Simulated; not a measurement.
# Electron–phonon coupling along the phonon dispersion of Bi₂Pd

Urvantsevite (Bi₂Pd) in the tetragonal space group I4/mmm, with a = 3.362 Å and c = 12.790 Å. Computed with PBEsol: phonons by linear response on 6 × 6 × 6 wavevectors and couplings interpolated to a 24 × 24 × 24 mesh, at the computed lattice constants. The area of each dot shows the half width of that phonon.

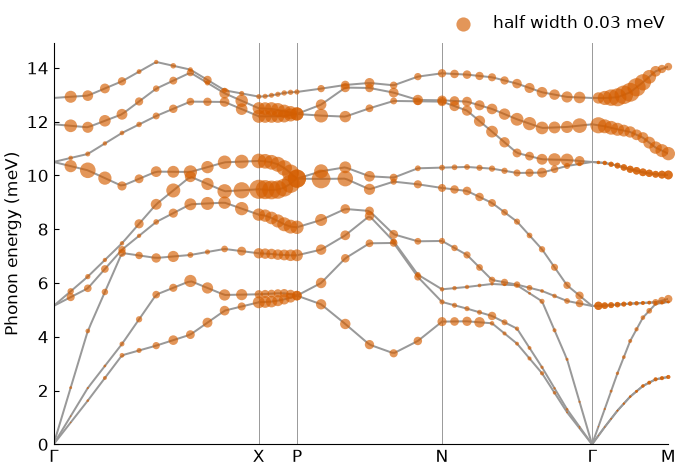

Phonons decay into electron–hole pairs, which gives them a width. The largest half width on these lines is 0.055 meV, for a phonon of 9.5 meV at X. Dots stand at the 47 wavevectors for which widths are at hand; bare stretches of the lines say nothing on damping. Summed over the whole zone the coupling constant is λ = 0.87. Halving the mesh of the coupling within this run changes λ by 3 %, so it is settled no better than that.

Spin–orbit coupling is left out; with Bi in the crystal it can change these values noticeably.

Run time: 14 min on 1 × NVIDIA GB200 (shared by up to 2 runs) with 16 threads of Arm Neoverse V2, shared host (DFPT phonons and electron-phonon coupling, PBEsol, Bi2Pd, 3 atoms, k-mesh 18×18×18, cutoff 420 eV, q-mesh 6×6×6, dense mesh 24×24×24).
